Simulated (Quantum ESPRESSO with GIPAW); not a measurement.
# ⁸⁹Y NMR spectrum of Y₂SiO₅, calculated

Y₂SiO₅ (space group P2₁/c, No. 14). Shieldings were computed by the GIPAW method with PBEsol in Quantum ESPRESSO, after atoms and cell had been relaxed. No reference is used here: the axis counts from the most shielded site, Y(2). The spectrum is drawn from the tensors for spinning at 12.5 kHz in 14.1 T, with lines 2.1 ppm wide; couplings between nuclei are left out.

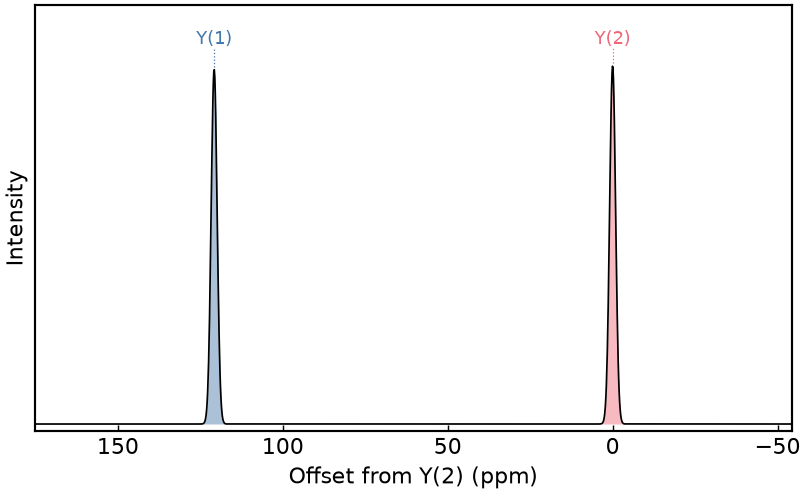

```
site                 neighbours  atoms in the computed cell  offset (ppm)
Y(1)  seven O at 2.21 to 2.51 Å                           4         120.8
Y(2)  eight O at 2.24 to 2.64 Å                           4           0.0
```

The areas stand as 1 : 1, as the numbers of atoms on the sites do. Y(2) is the most shielded site and therefore stands farthest to the right. Spinning sidebands, none over 2 % of the strongest line, lie outside the window.

Wall times in the study that this comes from, which may hold more runs than are used here (PBEsol, Y2SiO5, 32 atoms, k-mesh 2×2×2, cutoff 55 Ry), all on 4 MPI ranks of Arm Neoverse V1, shared host:

| program | run | wall time |
| --- | --- | --- |
| Quantum ESPRESSO's pw.x | SCF | 4.9 min |
| Quantum ESPRESSO's gipaw.x | NMR shieldings | 39 min |

Each time is that of one step. Some steps read the files of earlier runs, which need not all be listed here.

[This study's Quantum ESPRESSO runs used a patched development version (8.0dev).]
